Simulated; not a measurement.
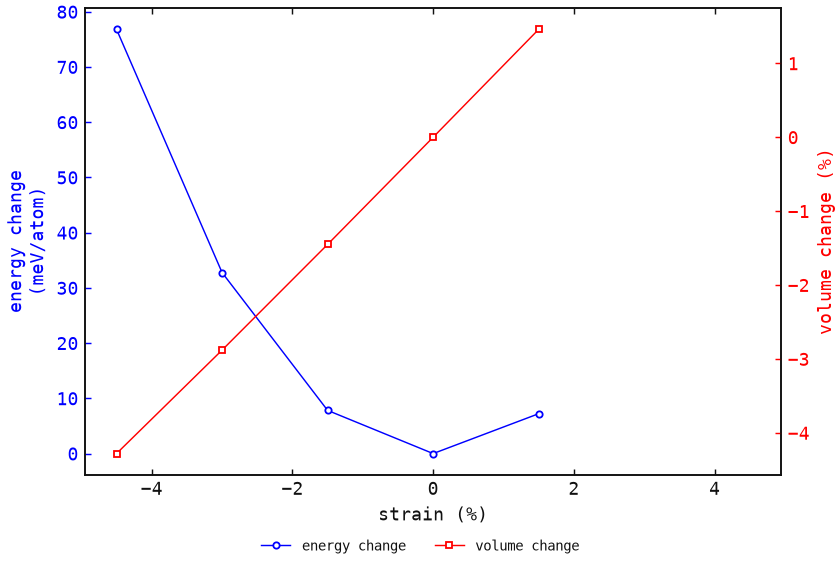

The plot gives the computed energy change and volume change against strain for HfRh₃, space group Pm-3m (No. 221).

Cell as given: a = 3.895 Å, b = 3.895 Å, c = 3.895 Å, α = 90.00°, β = 90.00°, γ = 90.00°; 4 atoms.

Computed with an electronic-structure code: energy, stress and cell of a relaxed crystal along a series of strains, atoms and what the cell freedom names relaxed within the symmetry; plane waves with PAW datasets, Γ-centred k mesh; energies extrapolated to zero smearing. Level: PBEsol, no spin polarisation.

- wave cutoff: 420 eV
- k mesh: 14×14×14
- occupations: Gaussian
- smearing width: 0.1 eV
- strain kind: biaxial in the ab plane
- cell freedom: length and tilt of c free

The points at strain 3.0 % and 4.5 % are left out of the plot. What values does the calculation give there?

| strain (%) | energy change (meV/atom) | volume change (%) |
| --- | --- | --- |
| 3.0 | 26.92 | 2.80 |
| 4.5 | 56.59 | 4.10 |

Wall time of the runs with 4 atoms in the input: PBEsol single point, 18 s; PBEsol cell relaxation (6 runs), 4 to 5.7 min each. They ran on one thread of Arm Neoverse V1. This isn't a like-for-like benchmark. The hosts were shared with other jobs. The program was a development build.
